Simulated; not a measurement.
# Relaxation around an S vacancy in SrAl₂S₄

An S vacancy in SrAl₂S₄, a crystal with space group Cccm: neutral, in a supercell of 55 atoms. The atoms were relaxed with PBEsol.

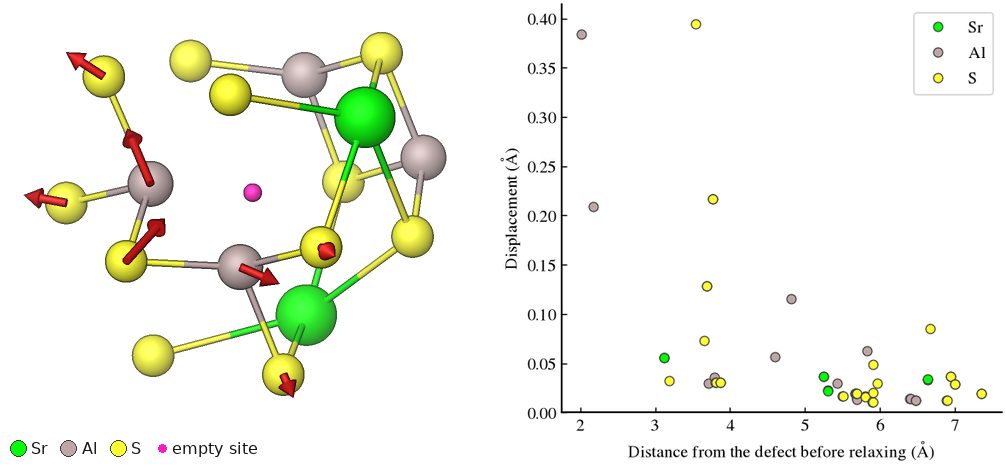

Left: the surroundings of the defect before relaxing, with arrows 4 times as long as the displacements. Right: how far each atom moves.

The nearest neighbours of the empty site are two Al. Their distance from it grows from 2.10 to 2.18 Å on average. Most of their motion is sideways. The largest displacement is 0.39 Å; beyond 5.9 Å, half the shortest distance between a defect and its periodic image, no atom moves by more than 0.09 Å.

Cost of the run (relaxation of atoms, from a saved state, PBEsol, spin-polarised, Sr8Al16S31, 55 atoms, k-mesh 1×1×1, cutoff 420 eV): 1.8 min of wall time on 4 threads of Arm Neoverse V2, shared host. The earlier runs whose files it reads are not counted.
